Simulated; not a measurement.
# HfNi5: where the electrons are, part 2 of 3

Aim: see in HfNi5 how the density differs from that of free atoms, which states sit where, how compression changes the bonding charge, how the density follows a moved atom and how the functional moves the density. The geometry is as listed and is not relaxed.

DFT PBE, scalar-relativistic, plane waves, PAW. Earlier steps stand in the parts before.

### Step 5. The cell at 94 % of its volume

Fractional coordinates and the k mesh are kept.

File input.yaml:

```yaml
crystal:
  lattice:
    - [0.0, 3.2307002092, 3.2307002092]
    - [3.2307002092, 0.0, 3.2307002092]
    - [3.2307002092, 3.2307002092, 0.0]
  atoms:
    - { symbol: Hf, position: [0.5, 0.5, 0.5], spin: 0.01 }
    - { symbol: Ni, position: [0.87600953, 0.87600953, 0.87600953], spin: -0.12 }
    - { symbol: Ni, position: [0.37197142, 0.87600953, 0.87600953], spin: -0.12 }
    - { symbol: Ni, position: [0.25, 0.25, 0.25], spin: -0.27 }
    - { symbol: Ni, position: [0.87600953, 0.37197142, 0.87600953], spin: -0.12 }
    - { symbol: Ni, position: [0.87600953, 0.87600953, 0.37197142], spin: -0.12 }
magnetization:
  spin_polarized: true
basis:
  ecutwfc: 420
  fft_grid_basis: typed
kpoints:
  mp_grid: { grid: [10, 10, 10] }
hamiltonian:
  xc: pbe
  pseudopotentials: { kind: paw }
scf:
  occupations: { method: gaussian, width: 0.05 }
output:
  forces: true
  stress: true
  eigenvalues: true
  bader: true
  write_density: true
  volumetric_format: npy
  populations: true
  elf: true
```

Command:

```console
> dft run input.yaml --threads 2 --pin off --max-ram 4096MiB --backend cpu --events-out ev --progress --plain --runs-dir out
```

Output:

```text
Warning: RAYON_NUM_THREADS=2 ignored (pool sized by the plan → 2); use --threads N
Engine: dft, aarch64-unknown-linux-gnu
Pseudopotentials: kind: paw
Pseudopotential: Hf, paw, valence charge 26, recommended cutoff 420 eV (normal), Hf.paw
Pseudopotential: Ni, paw, valence charge 18, recommended cutoff 420 eV (normal), Ni.paw
Functional definition: PBE
  parameter kappa = 0.804
  parameter beta = 0.06672455060314922
  exchange = pbe_x(kappa = kappa, mu = beta*pi^2/3)
  correlation = pbe_c(beta = beta)
Crystal: 6 atoms, lattice volume = 67.440 Å³
Basis set: ecut = 420 eV, 1363 PW (Γ), exchange–correlation on 64×64×64 points (8 copies of the dense FFT grid, shifted against one another)
Bands: 71, of which v1, the nominal top of the filled ones, is band 58 counted from 1 (57 counted from 0)
Symmetry: 24 space group operations
Space group: F-43m (ITA 216), of the structure as read, at distance tolerance 4.1e-5 Å
Magnetic group: BNS 216.74 (UNI 1576), of the structure as read, at distance tolerance 4.1e-5 Å
k-points: 47 of 1000 (time reversal used)
Non-local potential: Hf, projectors of the file, l = 0: 3, l = 1: 2, l = 2: 2, l = 3: 3
Non-local potential: Ni, projectors of the file, l = 0: 3, l = 1: 2, l = 2: 3, l = 3: 1
PAW form: soft (Blöchl's): semilocal exchange-correlation on the pseudo side does not see the compensation charge
PAW one-centre angular grid: Hf, 590 points (default); XC on 64 Gauss nodes
PAW one-centre angular grid: Ni, 590 points (default); XC on 64 Gauss nodes
Initial density: superposition of atomic densities (chi_scale 0.1, normalization cell, long waves kept (reshape's long-wave potential 0.00 eV rms))
Starting moments: Σ|m| = 0.76 μB on 6 of 6 sites
Initial wavefunctions: pseudopotential atomic-orbital guess
Functional: x = pbe(κ = 0.804, μ = 0.2195149727645171), c = pbe(β = 0.06672455060314922)
SCF iter   1: F=—  HF=-44922.343007 eV  |F-HF|=—  |Δ(HF+E_count)|=         —  Δρ=1.19e-1 (↑1.03e-1 ↓1.19e-1)  dr2=2.31e1  dr2_m=5.46e-2  M=-0.312 μB ∫|m|=0.385 μB  β_m=0.30  ethr=3.10e-3  ⟨swp⟩=5.2  Hψ=20021  notcnv=0  defer=128
Mixer restart at iter 1: flushing history
preconditioner: auto → Kerker (q_TF=auto, 2.986 Å⁻¹)  [metal: Δε(μ)=0.009 eV  Ē_g=12.091 eV  σ=0.050 eV  W_gap=0.10  n_scr=26 (ndim 8)  ℏωp=38.9 eV  f_vac=0.000  D(μ)=8.40/eV (n_scr^D=112)]
spin=Collinear: Kerker preconditioning applied to the charge; magnetization (m = ρ↑ − ρ↓) channel mixes plain (no charge-response kernel on spin).
SCF iter   2: F=—  HF=-44915.436572 eV  |F-HF|=—  |Δ(HF+E_count)|=    6.91e0  Δρ=2.36e-2 (↑2.36e-2 ↓2.02e-2)  dr2=6.56e-1  dr2_m=8.16e-2  M=-0.713 μB ∫|m|=0.829 μB  β_m=0.30  ethr=3.10e-3  ⟨swp⟩=3.0  Hψ=13971  notcnv=0  defer=512
SCF iter   3: F=—  HF=-44917.160630 eV  |F-HF|=—  |Δ(HF+E_count)|=    1.72e0  Δρ=1.92e-2 (↑1.55e-2 ↓1.92e-2)  dr2=2.58e-1  dr2_m=4.05e-2  M=-0.732 μB ∫|m|=0.851 μB  β_m=0.57  ethr=5.65e-4  ⟨swp⟩=3.6  Hψ=11183  notcnv=0  defer=512
SCF iter   4: F=—  HF=-44920.581558 eV  |F-HF|=—  |Δ(HF+E_count)|=    3.42e0  Δρ=2.54e-2 (↑2.35e-2 ↓2.54e-2)  dr2=1.17e0  dr2_m=1.81e-3  M=-0.717 μB ∫|m|=0.831 μB  β_m=0.78  ethr=2.22e-4  ⟨swp⟩=3.1  Hψ=13156  notcnv=0  defer=512  recentre
SCF iter   5: F=—  HF=-44921.395993 eV  |F-HF|=—  |Δ(HF+E_count)|=   8.14e-1  Δρ=2.98e-2 (↑2.98e-2 ↓2.41e-2)  dr2=1.32e0  dr2_m=1.42e-2  M=-0.627 μB ∫|m|=0.711 μB  β_m=0.60  ethr=2.22e-4  ⟨swp⟩=3.0  Hψ=13369  notcnv=0  defer=510
SCF iter   6: F=—  HF=-44921.371163 eV  |F-HF|=—  |Δ(HF+E_count)|=   2.48e-2  Δρ=6.98e-3 (↑4.40e-3 ↓6.98e-3)  dr2=9.95e-2  dr2_m=1.96e-3  M=-0.646 μB ∫|m|=0.727 μB  β_m=0.66  ethr=2.22e-4  ⟨swp⟩=3.0  Hψ=14149  notcnv=0  defer=508
SCF iter   7: F=—  HF=-44921.480641 eV  |F-HF|=—  |Δ(HF+E_count)|=   1.09e-1  Δρ=4.82e-3 (↑3.95e-3 ↓4.82e-3)  dr2=5.94e-2  dr2_m=1.87e-4  M=-0.626 μB ∫|m|=0.706 μB  β_m=0.76  ethr=8.58e-5  ⟨swp⟩=2.0  Hψ=7525  notcnv=0  defer=508
SCF iter   8: F=—  HF=-44921.505412 eV  |F-HF|=—  |Δ(HF+E_count)|=   2.48e-2  Δρ=6.59e-4 (↑6.59e-4 ↓5.93e-4)  dr2=3.62e-4  dr2_m=1.10e-4  M=-0.606 μB ∫|m|=0.685 μB  β_m=0.66  ethr=5.12e-5  ⟨swp⟩=2.0  Hψ=9904  notcnv=0  defer=508
SCF iter   9: F=—  HF=-44921.504795 eV  |F-HF|=—  |Δ(HF+E_count)|=   6.16e-4  Δρ=7.70e-4 (↑4.65e-4 ↓7.70e-4)  dr2=6.35e-4  dr2_m=5.32e-5  M=-0.603 μB ∫|m|=0.681 μB  β_m=0.71  ethr=3.12e-7  ⟨swp⟩=3.4  Hψ=12650  notcnv=0  defer=508
SCF iter  10: F=—  HF=-44921.505370 eV  |F-HF|=—  |Δ(HF+E_count)|=   5.74e-4  Δρ=2.11e-4 (↑2.11e-4 ↓1.42e-4)  dr2=3.60e-5  dr2_m=8.47e-6  M=-0.603 μB ∫|m|=0.682 μB  β_m=0.85  ethr=3.12e-7  ⟨swp⟩=2.1  Hψ=10567  notcnv=0  defer=508
SCF iter  11: F=—  HF=-44921.505373 eV  |F-HF|=—  |Δ(HF+E_count)|=   3.45e-6  Δρ=1.52e-4 (↑1.23e-4 ↓1.52e-4)  dr2=3.93e-5  dr2_m=4.59e-7  M=-0.603 μB ∫|m|=0.681 μB  β_m=0.91  ethr=3.10e-8  ⟨swp⟩=2.0  Hψ=10232  notcnv=0  defer=508
SCF iter  12: F=—  HF=-44921.505372 eV  |F-HF|=—  |Δ(HF+E_count)|=   1.20e-6  Δρ=7.59e-5 (↑5.92e-5 ↓7.59e-5)  dr2=7.32e-6  dr2_m=3.67e-7  M=-0.602 μB ∫|m|=0.681 μB  β_m=0.96  ethr=3.10e-8  ⟨swp⟩=1.1  Hψ=6682  notcnv=0  defer=508
SCF iter  13: F=—  HF=-44921.505372 eV  |F-HF|=—  |Δ(HF+E_count)|=   4.26e-7  Δρ=3.66e-5 (↑3.66e-5 ↓1.82e-5)  dr2=1.18e-6  dr2_m=1.73e-7  M=-0.602 μB ∫|m|=0.680 μB  β_m=0.97  ethr=6.31e-9  ⟨swp⟩=2.0  Hψ=8854  notcnv=0  defer=508
SCF iter  14: F=—  HF=-44921.505372 eV  |F-HF|=—  |Δ(HF+E_count)|=   2.27e-7  Δρ=4.75e-5 (↑4.75e-5 ↓3.49e-5)  dr2=2.83e-6  dr2_m=2.64e-8  M=-0.602 μB ∫|m|=0.680 μB  β_m=0.67  ethr=1.02e-9  ⟨swp⟩=2.0  Hψ=11765  notcnv=0  defer=508
SCF iter  15: F=—  HF=-44921.505372 eV  |F-HF|=—  |Δ(HF+E_count)|=   3.26e-7  Δρ=1.87e-5 (↑1.87e-5 ↓1.26e-5)  dr2=3.98e-7  dr2_m=6.75e-9  M=-0.602 μB ∫|m|=0.680 μB  β_m=0.83  ethr=1.02e-9  ⟨swp⟩=2.0  Hψ=8309  notcnv=0  defer=508
SCF iter  16: F=—  HF=-44921.505371 eV  |F-HF|=—  |Δ(HF+E_count)|=   2.81e-8  Δρ=8.58e-6 (↑8.58e-6 ↓5.86e-6)  dr2=9.49e-8  dr2_m=1.31e-9  M=-0.602 μB ∫|m|=0.680 μB  β_m=0.88  ethr=3.43e-10  ⟨swp⟩=2.0  Hψ=7339  notcnv=0  defer=508
SCF iter  17: F=—  HF=-44921.505371 eV  |F-HF|=—  |Δ(HF+E_count)|=   8.21e-9  Δρ=1.68e-6 (↑1.68e-6 ↓1.27e-6)  dr2=4.45e-9  dr2_m=8.94e-11  M=-0.602 μB ∫|m|=0.680 μB  β_m=0.74  ethr=8.18e-11  ⟨swp⟩=2.0  Hψ=7620  notcnv=0  defer=508
SCF iter  18: F=-44921.505371 eV  HF=-44921.505371 eV  |F-HF|=1.01e-8  |Δ(HF+E_count)|=  9.46e-11  Δρ=2.97e-6 (↑2.97e-6 ↓1.42e-6)  dr2=1.09e-8  dr2_m=4.14e-10  M=-0.602 μB ∫|m|=0.680 μB  ethr=3.83e-12  ⟨swp⟩=7.2  Hψ=25195  notcnv=0
SCF 1 converged in 18 iterations: F = -44921.505371 eV  dr2 = 1.09e-8
SCF converged after 18 iterations
Magnetization: -0.6018 μB (57.6991 up, 58.3009 down)
Absolute magnetization: 0.6803 μB (∫|ρ↑−ρ↓|, with the PAW one-centre terms)
Spin contamination: 0.0057 ħ² per cell (⟨S²⟩ above its minimum at these occupations)
Per-site moments (μB) at R_I (Å): [(0.007245718908739137, 1.105807285543766), (-0.10293482039048597, 0.9347251257786314), (-0.10293482039048545, 0.9347251257786314), (-0.22354611613697511, 1.1041847333738206), (-0.10293482039048533, 0.9347251257786314), (-0.10293482039048538, 0.9347251257786314)]
Free energy (F): -44921.505371 eV
Harris-Foulkes:  -44921.505371 eV  (|F-HF|=1.01e-8)
Internal energy: -44921.497072 eV  (E = F + TS)
E sigma→0 (E₀):  -44921.501222 eV
Entropy (-TS):   -0.008299 eV (-1.383 meV/atom)
Fermi energy:    21.470480 eV
--- Per-component energies (eV) ---
  E_band       = -1039.483966
  E_kinetic    = 1855.234015
  E_local      = -21041.571220  (includes V_loc(G=0)·N_el)
  E_nonlocal   = 1928.761536
  E_hartree    = 9121.018323
  E_xc         = -732.722277
  E_vxc        = -824.590609  (∫ρ·V_xc dr)
  E_paw        = -15073.671106  (= ΣΔE_a)
  E_vpaw       = -1199.356830  (= ΣTr[D̂ρ^β])
  E_aug_tail   = 0.002465  (compensation charges beyond the density's cutoff)
  E_ewald      = -20978.548809
  E_smearing   = -0.008299  (= −TS)
  E_closure    = 0.000000  (closes the sum)
  Σ components = -44921.505371   (vs F -44921.505371, Δ=0.00e0)
--- Forces (eV/Å), atoms counted from 1 ---
  atom   1  Hf    -0.00000000    -0.00000000     0.00000000
  atom   2  Ni    -0.01524761    -0.01524761    -0.01524761
  atom   3  Ni    -0.01524761     0.01524761     0.01524761
  atom   4  Ni     0.00000000    -0.00000000     0.00000000
  atom   5  Ni     0.01524761    -0.01524761     0.01524761
  atom   6  Ni     0.01524761     0.01524761    -0.01524761
  max |Σ_I F_I| component: 1.70e-16 eV/Å
--- Stress (GPa, compression-positive) ---
       24.386656       0.000000       0.000000
        0.000000      24.386656      -0.000000
        0.000000      -0.000000      24.386656
  P = ⅓ Tr σ = 24.3867 GPa (243.867 kbar)
--- Band table (eV; the first three rows and the last of 94) ---
  k-point 0 ↑: bands = ["-81.7825", "-81.7141", "-81.7141", "-81.7141", "-81.0400", "-42.6011", "-42.2829", "-42.2829", "-42.2829", "-42.1218", "-42.1218", "-42.0249", "-42.0249", "-42.0249", "-41.9644", "-41.9644", "-41.9644", "-41.4457", "-41.4457", "-41.4457", "-39.8580", "-8.6118", "-8.6118", "-8.6118", "10.1899", "10.1899", "10.1899", "10.1903", "10.1985", "10.1985", "10.1985", "12.2629", "16.1279", "17.0355", "17.0355", "17.0355", "18.0040", "18.0040", "18.0040", "18.2801", "18.2801", "19.4464", "19.4464", "19.9096", "19.9096", "19.9096", "20.3887", "20.3887", "20.3887", "20.4501", "20.4501", "20.5813", "20.5813", "20.5813", "21.7187", "21.7187", "21.7187", "21.9061", "21.9061", "21.9061", "22.3956", "23.4549", "23.4549", "27.5307", "27.5307", "27.5307", "28.1481", "31.3967", "31.3967", "31.3967", "32.4186"]
  k-point 1 ↑: bands = ["-81.7813", "-81.7153", "-81.7141", "-81.7141", "-81.0400", "-42.5939", "-42.2838", "-42.2803", "-42.2803", "-42.1202", "-42.1202", "-42.0316", "-42.0258", "-42.0258", "-41.9677", "-41.9677", "-41.9644", "-41.4459", "-41.4457", "-41.4457", "-39.8577", "-8.6138", "-8.6119", "-8.6119", "10.1898", "10.1902", "10.1902", "10.1907", "10.1980", "10.1980", "10.1985", "12.3942", "16.1691", "17.0436", "17.0544", "17.0544", "17.9196", "18.0328", "18.0328", "18.3064", "18.3064", "19.4335", "19.4335", "19.8162", "19.8595", "19.8595", "20.2812", "20.2812", "20.3142", "20.4916", "20.4916", "20.5764", "20.6782", "20.6782", "21.3204", "21.4998", "21.4998", "21.9061", "22.0194", "22.0194", "22.6737", "23.5688", "23.5688", "27.2005", "27.4943", "27.4943", "28.3888", "31.0417", "31.0633", "31.0633", "32.5407"]
  k-point 2 ↑: bands = ["-81.7778", "-81.7188", "-81.7141", "-81.7141", "-81.0400", "-42.5741", "-42.2867", "-42.2734", "-42.2734", "-42.1154", "-42.1154", "-42.0497", "-42.0290", "-42.0290", "-41.9765", "-41.9765", "-41.9644", "-41.4462", "-41.4456", "-41.4456", "-39.8568", "-8.6189", "-8.6120", "-8.6120", "10.1897", "10.1908", "10.1908", "10.1913", "10.1965", "10.1965", "10.1983", "12.7787", "16.2501", "17.0666", "17.1080", "17.1080", "17.7139", "18.1167", "18.1167", "18.3825", "18.3825", "19.3597", "19.3597", "19.5003", "19.7039", "19.7039", "20.1425", "20.2161", "20.2161", "20.5015", "20.5015", "20.5638", "20.7095", "20.8425", "20.8425", "21.2165", "21.2165", "21.9061", "22.0947", "22.0947", "22.9796", "23.8343", "23.8343", "26.5974", "27.2717", "27.2717", "28.6157", "30.6557", "30.6557", "31.5254", "32.6852"]
  k-point 46 ↓: bands = ["-81.8787", "-81.8721", "-81.8413", "-81.8413", "-81.3087", "-42.5712", "-42.5423", "-42.3658", "-42.3648", "-42.2269", "-42.2162", "-42.1869", "-42.1823", "-42.1437", "-42.1355", "-42.1097", "-42.1096", "-41.7083", "-41.7075", "-41.7074", "-39.8505", "-8.6202", "-8.6157", "-8.6120", "10.1923", "10.1932", "10.1933", "10.1937", "10.1939", "10.1940", "10.1951", "15.8108", "16.0584", "16.5086", "16.9134", "17.7820", "17.8979", "18.0270", "18.1292", "18.1965", "18.2775", "18.5597", "18.5852", "19.0708", "19.0749", "19.1652", "19.2281", "19.4728", "19.4809", "19.9720", "20.0582", "20.4922", "20.6859", "20.7168", "20.8114", "20.9474", "21.0302", "21.1621", "21.3175", "21.7521", "23.4810", "24.4623", "24.6907", "24.9570", "25.3159", "27.7813", "29.2701", "31.1077", "31.7678", "32.9085", "33.6579"]
--- Löwdin populations: 6 sites ---
  site symbol       q [e]    m [muB]
     0     Hf     26.1764     0.0150
     1     Ni     17.7555    -0.1032
     2     Ni     17.7555    -0.1032
     3     Ni     17.7609    -0.2228
     4     Ni     17.7555    -0.1032
     5     Ni     17.7555    -0.1032
  spilling = 0.008973 (of n_electrons = 116.000000)
--- Bader charges: 6 sites ---
  site symbol  charge [e]  shift [e]    m [muB]
     0     Hf      1.6011     0.0003     0.0121
     1     Ni     -0.3516     0.0001    -0.0990
     2     Ni     -0.3516     0.0001    -0.0990
     3     Ni     -0.1947     0.0001    -0.2181
     4     Ni     -0.3516     0.0001    -0.0990
     5     Ni     -0.3516     0.0001    -0.0990
  estimated error of the sums over rays = 4.1e-4 e
```

Wall time 2.2 min (2 threads of Arm Neoverse N1, shared host); peak memory 0.6 GiB.

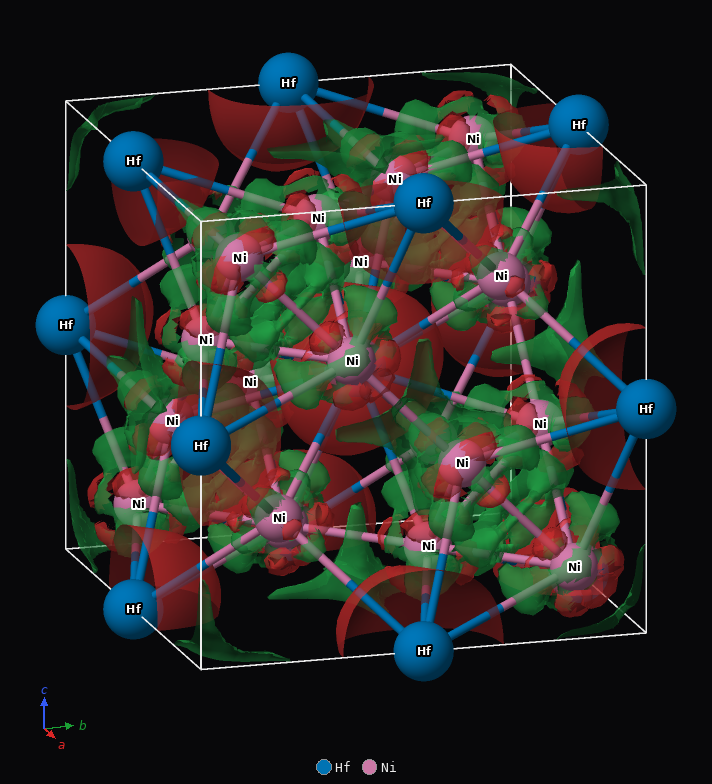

Bonding charge density, ρ(crystal) − Σ ρ(neutral atoms): green surfaces at +0.03 and red ones at −0.03 e/Å³, in the conventional cell seen slightly off an axis (the regions close to the nuclei are left out).

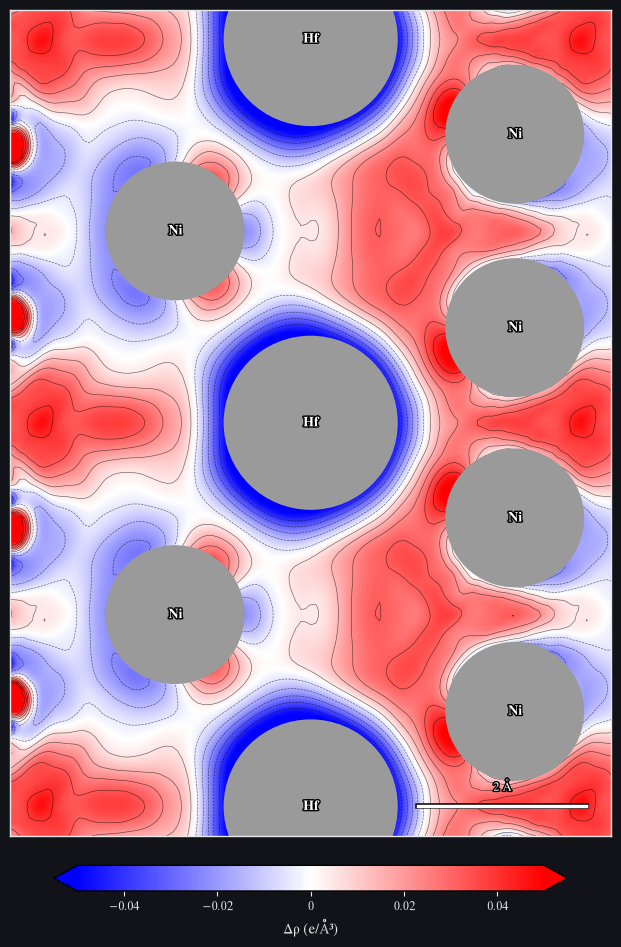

The same field as a map on the (110) plane of the conventional cell, with grey discs over the atomic cores.

**What does the deformation density say about the bonding?**

Ni–Ni (2.27 Å): Δρ is +0.04 e/Å³ at the midpoint. Hf–Ni (2.68 Å): Δρ is about zero at the midpoint. Hf–Ni (2.80 Å): Δρ is −0.01 e/Å³ at the midpoint. Outside the cores the largest gain is 0.05 e/Å³, at the edge of the Ni core regions, and the largest loss 0.06 e/Å³, at the edge of the Hf core regions. In all about 0.13 e an atom is rearranged against the free atoms. Bader charges: Hf +1.60 and Ni −0.35 to −0.20 e.

**Does the calculation give a gap?**

It is metallic at this level of theory.

(Part 2 of 3 ends here.)
